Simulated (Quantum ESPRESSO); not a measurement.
**InP: the gap against the share of exact exchange**

How does the gap of InP depend on the share of exact exchange in a hybrid functional?

Calculated with Quantum ESPRESSO 7.5; DFT PBE, scalar-relativistic, plane waves, PseudoDojo norm-conserving pseudopotentials, table sr-pbe-0.4.1-standard, in the first sound run; inputs show where later runs differ.

The database entry behind the starting cell differs from later determinations by our own check (0.1 to 0.3 % short, probably kX units), so it need not match the best structure at ambient conditions.

### Step 1. The starting structure

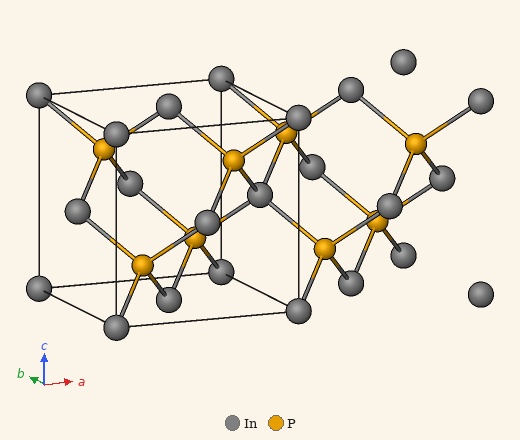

Start, viewed slightly off an axis; indium grey, phosphorus orange. 2×1×1 cells are drawn. This picture shows the conventional cell, with its axes. Bonds to atoms that aren't drawn are left out. Some periodic images of atoms are drawn too.

### Step 2. Ground state

The semilocal ground state, on a finer mesh, as the point of departure.

Input file scf.in:

```
&CONTROL
  calculation = 'scf'
  prefix      = 'x'
  outdir      = './tmp'
  pseudo_dir  = './pseudo'
  tprnfor     = .true.
  tstress     = .true.
/
&SYSTEM
  ibrav       = 0
  nat         = 2
  ntyp        = 2
  ecutwfc     = 70.0
  occupations = 'fixed'
  nbnd        = 11
/
&ELECTRONS
  conv_thr         = 1.0d-12
  mixing_beta      = 0.7
  electron_maxstep = 100
/
ATOMIC_SPECIES
 In    114.8180  In.upf
 P      30.9738  P.upf
CELL_PARAMETERS angstrom
     0.000000000    2.930500000    2.930500000
     2.930500000    0.000000000    2.930500000
     2.930500000    2.930500000    0.000000000
ATOMIC_POSITIONS crystal
 In     0.000000000   0.000000000   0.000000000
 P      0.750000000   0.750000000   0.750000000
K_POINTS automatic
 8 8 8 0 0 0
```

Launch:

```bash
> OMP_NUM_THREADS=1 mpirun -n 4 pw.x -nk 4 -in scf.in > scf.out
```

Output:

```text
Program PWSCF v.7.5

     This program is part of the open-source Quantum ESPRESSO suite
     for quantum simulation of materials; please cite
         "P. Giannozzi et al., J. Phys.:Condens. Matter 21 395502 (2009);
         "P. Giannozzi et al., J. Phys.:Condens. Matter 29 465901 (2017);
         "P. Giannozzi et al., J. Chem. Phys. 152 154105 (2020);
     in publications or presentations arising from this work. More details at

     Message from routine setup:
     using ibrav=0 with symmetry is DISCOURAGED, use correct ibrav instead

     G-vector sticks info
     --------------------
     sticks:   dense  smooth     PW     G-vecs:    dense   smooth      PW
     Sum        1177    1177    349                26813    26813    4285

     Using Slab Decomposition

     bravais-lattice index     =            0
     lattice parameter (alat)  =       7.8317  a.u.
     unit-cell volume          =     339.6658 (a.u.)^3
     number of atoms/cell      =            2
     number of atomic types    =            2
     number of electrons       =        18.00
     number of Kohn-Sham states=           11
     kinetic-energy cutoff     =      70.0000  Ry
     charge density cutoff     =     280.0000  Ry
     scf convergence threshold =      1.0E-12
     mixing beta               =       0.7000
     number of iterations used =            8  plain     mixing
     Exchange-correlation= PBE
                           (   1   4   3   4   0   0   0)

     celldm(1)=   7.831692  celldm(2)=   0.000000  celldm(3)=   0.000000
     celldm(4)=   0.000000  celldm(5)=   0.000000  celldm(6)=   0.000000

     crystal axes: (cart. coord. in units of alat)
               a(1) = (   0.000000   0.707107   0.707107 )
               a(2) = (   0.707107   0.000000   0.707107 )
               a(3) = (   0.707107   0.707107   0.000000 )

     reciprocal axes: (cart. coord. in units 2 pi/alat)
               b(1) = ( -0.707107  0.707107  0.707107 )
               b(2) = (  0.707107 -0.707107  0.707107 )
               b(3) = (  0.707107  0.707107 -0.707107 )

     PseudoPot. # 1 for In read from file:
     ./pseudo/In.upf
     Pseudo is Norm-conserving + core correction, Zval = 13.0
     Using radial grid of 1964 points,  6 beta functions with:
                l(1) =   0
                l(2) =   0
                l(3) =   1
                l(4) =   1
                l(5) =   2
                l(6) =   2

     PseudoPot. # 2 for P  read from file:
     ./pseudo/P.upf
     Pseudo is Norm-conserving + core correction, Zval =  5.0
     Using radial grid of 1298 points,  6 beta functions with:
                l(1) =   0
                l(2) =   0
                l(3) =   1
                l(4) =   1
                l(5) =   2
                l(6) =   2

     atomic species   valence    mass     pseudopotential
     In               13.00   114.81800     In( 1.00)
     P                 5.00    30.97380     P ( 1.00)

     24 Sym. Ops. (no inversion) found

   Cartesian axes

     site n.     atom                  positions (alat units)
         1        In     tau(   1) = (   0.0000000   0.0000000   0.0000000  )
         2        P      tau(   2) = (   1.0606602   1.0606602   1.0606602  )

     number of k points=    29
                       cart. coord. in units 2pi/alat
        k(    1) = (   0.0000000   0.0000000   0.0000000), wk =   0.0039062
        k(    2) = (   0.0883883   0.0883883  -0.0883883), wk =   0.0312500
        k(    3) = (   0.1767767   0.1767767  -0.1767767), wk =   0.0312500
        k(    4) = (   0.2651650   0.2651650  -0.2651650), wk =   0.0312500
        k(    5) = (  -0.3535534  -0.3535534   0.3535534), wk =   0.0156250
        k(    6) = (   0.1767767   0.0000000   0.0000000), wk =   0.0234375
        k(    7) = (   0.2651650   0.0883883  -0.0883883), wk =   0.0937500
        k(    8) = (   0.3535534   0.1767767  -0.1767767), wk =   0.0937500
        k(    9) = (  -0.2651650  -0.4419417   0.4419417), wk =   0.0937500
        k(   10) = (  -0.1767767  -0.3535534   0.3535534), wk =   0.0937500
        k(   11) = (  -0.0883883  -0.2651650   0.2651650), wk =   0.0937500
        k(   12) = (   0.0000000  -0.1767767   0.1767767), wk =   0.0468750
        k(   13) = (   0.3535534   0.0000000   0.0000000), wk =   0.0234375
        k(   14) = (   0.4419417   0.0883883  -0.0883883), wk =   0.0937500
        k(   15) = (  -0.1767767  -0.5303301   0.5303301), wk =   0.0937500
        k(   16) = (  -0.0883883  -0.4419417   0.4419417), wk =   0.0937500
[...]
k(   22) = (   0.3535534   0.1767767   0.0000000), wk =   0.0937500
        k(   23) = (  -0.2651650  -0.4419417   0.6187184), wk =   0.1875000
        k(   24) = (  -0.1767767  -0.3535534   0.5303301), wk =   0.0937500
        k(   25) = (  -0.1767767  -0.5303301   0.7071068), wk =   0.0937500
        k(   26) = (  -0.0883883  -0.4419417   0.6187184), wk =   0.1875000
        k(   27) = (   0.0000000  -0.3535534   0.5303301), wk =   0.0937500
        k(   28) = (  -0.7071068   0.1767767  -0.0000000), wk =   0.0468750
        k(   29) = (  -0.7071068   0.3535534   0.0000000), wk =   0.0234375

     Dense  grid:    26813 G-vectors     FFT dimensions: (  45,  45,  45)

     Initial potential from superposition of free atoms

     starting charge      17.9960, renormalised to      18.0000
     Starting wfcs are   13 randomized atomic wfcs

     per-process dynamical memory:    26.0 Mb

     Self-consistent Calculation

     iteration #  1     ecut=    70.00 Ry     beta= 0.70
     Davidson diagonalization with overlap
     ethr =  1.00E-02,  avg # of iterations =  3.7

     Threshold (ethr) on eigenvalues was too large:
     Diagonalizing with lowered threshold

     Davidson diagonalization with overlap
     ethr =  5.68E-04,  avg # of iterations =  1.9

     total energy              =    -146.75238901 Ry
     estimated scf accuracy    <       0.10435340 Ry

     iteration #  2     ecut=    70.00 Ry     beta= 0.70
     Davidson diagonalization with overlap
     ethr =  5.80E-04,  avg # of iterations =  2.4

     total energy              =    -146.78202328 Ry
     estimated scf accuracy    <       0.02932076 Ry

     iteration #  3     ecut=    70.00 Ry     beta= 0.70
     Davidson diagonalization with overlap
     ethr =  1.63E-04,  avg # of iterations =  2.2

     total energy              =    -146.78724507 Ry
     estimated scf accuracy    <       0.00059605 Ry

     iteration #  4     ecut=    70.00 Ry     beta= 0.70
     Davidson diagonalization with overlap
     ethr =  3.31E-06,  avg # of iterations =  6.8

     total energy              =    -146.78742891 Ry
     estimated scf accuracy    <       0.00019408 Ry

     iteration #  5     ecut=    70.00 Ry     beta= 0.70
     Davidson diagonalization with overlap
     ethr =  1.08E-06,  avg # of iterations =  2.6

     total energy              =    -146.78745842 Ry
     estimated scf accuracy    <       0.00000533 Ry

     iteration #  6     ecut=    70.00 Ry     beta= 0.70
     Davidson diagonalization with overlap
     ethr =  2.96E-08,  avg # of iterations =  4.1

     total energy              =    -146.78746108 Ry
     estimated scf accuracy    <       0.00000014 Ry

     iteration #  7     ecut=    70.00 Ry     beta= 0.70
     Davidson diagonalization with overlap
     ethr =  7.66E-10,  avg # of iterations =  4.0

     total energy              =    -146.78746118 Ry
     estimated scf accuracy    <       0.00000010 Ry

     iteration #  8     ecut=    70.00 Ry     beta= 0.70
     Davidson diagonalization with overlap
     ethr =  5.31E-10,  avg # of iterations =  2.0

     total energy              =    -146.78746120 Ry
     estimated scf accuracy    <          4.2E-10 Ry

     iteration #  9     ecut=    70.00 Ry     beta= 0.70
     Davidson diagonalization with overlap
     ethr =  2.35E-12,  avg # of iterations =  5.5

     total energy              =    -146.78746120 Ry
     estimated scf accuracy    <          1.4E-09 Ry

     iteration # 10     ecut=    70.00 Ry     beta= 0.70
     Davidson diagonalization with overlap
     ethr =  2.35E-12,  avg # of iterations =  3.4

     total energy              =    -146.78746120 Ry
     estimated scf accuracy    <          1.4E-11 Ry

     iteration # 11     ecut=    70.00 Ry     beta= 0.70
     Davidson diagonalization with overlap
     ethr =  1.00E-13,  avg # of iterations =  2.3

     total energy              =    -146.78746120 Ry
     estimated scf accuracy    <          1.9E-12 Ry

     iteration # 12     ecut=    70.00 Ry     beta= 0.70
     Davidson diagonalization with overlap
     ethr =  1.00E-13,  avg # of iterations =  1.0

     End of self-consistent calculation

          k = 0.0000 0.0000 0.0000 (  3383 PWs)   bands (ev):

    -7.0977  -7.0977  -7.0977  -6.9487  -6.9487  -4.3760   7.1419   7.1419
     7.1419   7.8532  11.2344

          k = 0.0884 0.0884-0.0884 (  3374 PWs)   bands (ev):

    -7.1161  -7.0903  -7.0903  -6.9486  -6.9486  -4.1983   5.6010   6.9561
     6.9561   8.7986  11.3915

          k = 0.1768 0.1768-0.1768 (  3371 PWs)   bands (ev):

    -7.1584  -7.0746  -7.0746  -6.9460  -6.9460  -3.7017   3.6993   6.5856
     6.5856   8.9387  11.9338

          k = 0.2652 0.2652-0.2652 (  3365 PWs)   bands (ev):

    -7.1982  -7.0629  -7.0629  -6.9392  -6.9392  -3.0369   2.1102   6.2837
     6.2837   8.7329  11.9984

          k =-0.3536-0.3536 0.3536 (  3354 PWs)   bands (ev):

    -7.2140  -7.0593  -7.0593  -6.9350  -6.9350  -2.6581   1.4117   6.1722
     6.1722   8.6413  11.9500

          k = 0.1768 0.0000 0.0000 (  3371 PWs)   bands (ev):

    -7.1298  -7.0831  -7.0831  -6.9547  -6.9436  -4.1396   5.5961   6.6266
     6.6266   9.3307  10.5985

          k = 0.2652 0.0884-0.0884 (  3372 PWs)   bands (ev):

    -7.1642  -7.0696  -7.0665  -6.9588  -6.9386  -3.7490   4.1696   6.2071
     6.2259   9.7571  10.7182

          k = 0.3536 0.1768-0.1768 (  3357 PWs)   bands (ev):

    -7.1988  -7.0594  -7.0530  -6.9553  -6.9334  -3.1256   2.5847   5.7305
     5.9388   9.5967  11.4297

          k =-0.2652-0.4419 0.4419 (  3355 PWs)   bands (ev):

    -7.2177  -7.0554  -7.0487  -6.9455  -6.9333  -2.5918   1.5707   5.3547
     5.9174   9.4746  11.5645

          k =-0.1768-0.3536 0.3536 (  3353 PWs)   bands (ev):

    -7.2114  -7.0560  -7.0525  -6.9419  -6.9391  -2.7250   1.8060   5.2310
     6.1443   9.5117  11.7395

          k =-0.0884-0.2652 0.2652 (  3372 PWs)   bands (ev):

    -7.1823  -7.0650  -7.0620  -6.9514  -6.9399  -3.3493   3.0811   5.4319
     6.5380   9.6538  11.9223

          k = 0.0000-0.1768 0.1768 (  3373 PWs)   bands (ev):

    -7.1439  -7.0819  -7.0750  -6.9528  -6.9438  -3.9137   4.5947   6.0660
     6.9058   9.4761  11.3083

          k = 0.3536 0.0000 0.0000 (  3359 PWs)   bands (ev):

    -7.1980  -7.0471  -7.0471  -6.9717  -6.9313  -3.4798   3.8051   5.7337
     5.7337   9.6300  10.2797

          k = 0.4419 0.0884-0.0884 (  3368 PWs)   bands (ev):

    -7.2267  -7.0344  -7.0302  -6.9762  -6.9259  -2.9563   2.7495   5.1293
     5.4297   9.6444  10.4976

          k =-0.1768-0.5303 0.5303 (  3351 PWs)   bands (ev):

    -7.2373  -7.0364  -7.0241  -6.9683  -6.9276  -2.3998   1.8208   4.4291
     5.4043   9.6989  11.5314

          k =-0.0884-0.4419 0.4419 (  3353 PWs)   bands (ev):

    -7.2295  -7.0443  -7.0289  -6.9548  -6.9388  -2.3058   1.6943   4.0612
     5.6635   9.8947  12.0635

          k = 0.0000-0.3536 0.3536 (  3378 PWs)   bands (ev):

[...]
k = 0.5303-0.0000 0.0000 (  3370 PWs)   bands (ev):

[...]
k =-0.0884-0.6187 0.6187 (  3351 PWs)   bands (ev):

[...]
k = 0.0000-0.5303 0.5303 (  3352 PWs)   bands (ev):

[...]
k =-0.7071 0.0000 0.0000 (  3338 PWs)   bands (ev):

[...]
k = 0.3536 0.1768 0.0000 (  3369 PWs)   bands (ev):

    -7.1960  -7.0554  -7.0491  -6.9637  -6.9336  -3.2891   3.2493   5.1635
     6.0763  10.3383  10.6866

          k =-0.2652-0.4419 0.6187 (  3361 PWs)   bands (ev):

    -7.2194  -7.0502  -7.0348  -6.9598  -6.9332  -2.6804   2.1503   4.5969
     5.6943  10.3499  11.3548

          k =-0.1768-0.3536 0.5303 (  3358 PWs)   bands (ev):

    -7.2279  -7.0496  -7.0299  -6.9538  -6.9357  -2.3417   1.5993   4.4508
     5.5115  10.3147  11.3309

          k =-0.1768-0.5303 0.7071 (  3352 PWs)   bands (ev):

    -7.2455  -7.0282  -7.0139  -6.9785  -6.9244  -2.4547   2.0573   4.5660
     5.0433  10.0270  10.4681

          k =-0.0884-0.4419 0.6187 (  3351 PWs)   bands (ev):

    -7.2458  -7.0353  -7.0087  -6.9703  -6.9308  -2.0778   1.6170   4.0273
     4.8879  10.3231  11.5515

          k = 0.0000-0.3536 0.5303 (  3344 PWs)   bands (ev):

    -7.2349  -7.0442  -7.0158  -6.9618  -6.9370  -2.2038   1.7558   3.9051
     5.1951  10.6164  11.9483

          k =-0.7071 0.1768-0.0000 (  3350 PWs)   bands (ev):

    -7.2647  -7.0147  -7.0021  -6.9823  -6.9219  -1.9675   1.4628   4.4892
     4.5015   9.8320  10.2457

          k =-0.7071 0.3536 0.0000 (  3380 PWs)   bands (ev):

    -7.2467  -7.0381  -7.0029  -6.9685  -6.9337  -1.9279   1.5432   4.1897
     4.2335  11.4393  11.5255

     highest occupied, lowest unoccupied level (ev):     7.1419    7.8532

!    total energy              =    -146.78746120 Ry
     estimated scf accuracy    <          2.1E-13 Ry

     The total energy is the sum of the following terms:
     one-electron contribution =     -49.66172096 Ry
     hartree contribution      =      36.82602282 Ry
     xc contribution           =     -44.23135886 Ry
     ewald contribution        =     -89.72040420 Ry

     convergence has been achieved in  12 iterations

     Forces acting on atoms (cartesian axes, Ry/au):

     atom    1 type  1   force =     0.00000000    0.00000000   -0.00000000
     atom    2 type  2   force =    -0.00000000    0.00000000    0.00000000

     Total force =     0.000000     Total SCF correction =     0.000000

     Computing stress (Cartesian axis) and pressure

          total   stress  (Ry/bohr**3)                   (kbar)     P=       34.03
   0.00023130   0.00000000   0.00000000           34.03        0.00        0.00
   0.00000000   0.00023130   0.00000000            0.00       34.03        0.00
   0.00000000   0.00000000   0.00023130            0.00        0.00       34.03

     Writing all to output data dir ./tmp/x.save/ :
     XML data file, charge density, pseudopotentials, collected wavefunctions

   JOB DONE.
```

Run time: 8.2 s. Hardware: 4 MPI ranks of Arm Neoverse V2, shared host; peak memory 0.08 GiB.

Numbers from this step:

| Quantity | Value |
| --- | --- |
| free energy | -1997.1452 eV |
| energy per atom | -998.5726 eV |
| volume per atom | 25.17 Å³ |
| pressure | 3.403 GPa |
| gap on the ground-state mesh | 0.7113 eV |

At this level the gap is 0.71 eV on the k-mesh of the self-consistent run, which can miss the band edges.

[end of part 1 of 3]

[Launcher and loader lines and one remark on files are left out of these logs.]

[Logs are printed without paths, hosts, clocks, repeated set-up lines and the standing remarks that a program may print on its own settings, such as how far it seeks lower states.]

[Hosts, paths, dates, database ids (printed as entryN), source tags and the programs' standing remarks are cut or masked in the printed files.]
